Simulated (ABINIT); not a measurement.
# Atomic motion in the optical modes of CsCaH₃

CsCaH₃ (space group Pm3̄m, No. 221), a = 4.467 Å. The arrows show how the atoms move in two of the vibrations at the zone centre; half a period later all arrows turn round. Modes computed with LDA in ABINIT, at the computed lattice constants.

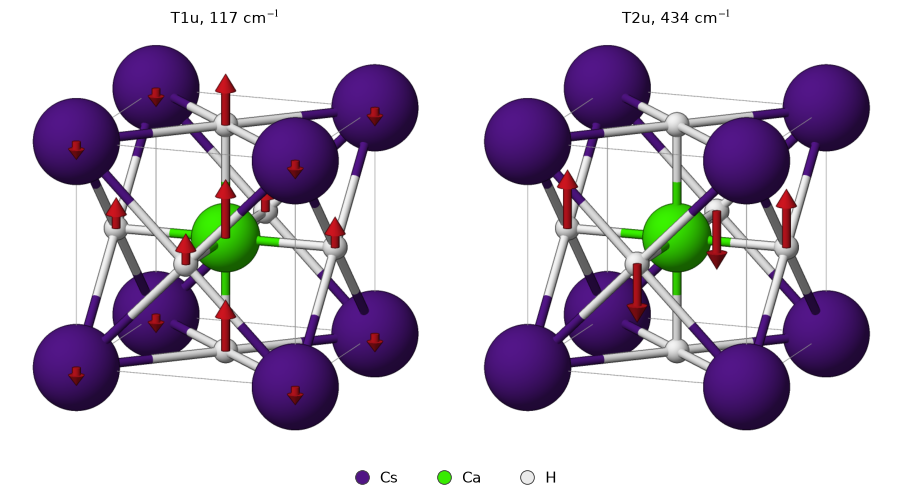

- The T1u mode at 117 cm⁻¹ is threefold, so the motion can also point elsewhere; in it Ca has 73 % of the kinetic energy.
- The T2u mode at 434 cm⁻¹ is threefold, so the motion can also point elsewhere; in it only H atoms move.

Whether CsCaH₃ takes this structure at room conditions isn't tested here.

Measured cost of this study's runs, whether or not they are used above (ABINIT, LDA, CsCaH3, 5 atoms, k-mesh 6×6×6, cutoff 31 Ha), on shared hosts:

| run | hardware | wall time |
| --- | --- | --- |
| single point | 4 MPI ranks of Arm Neoverse V2 | 10 s |
| zone-centre linear response | 4 MPI ranks of Arm Neoverse V2 | 9.9 min |
| zone-centre analysis | 1 thread of Arm Neoverse V2 | 1.2 s |

Each time is that of one step. Some steps read the files of earlier runs, which need not all be listed here.
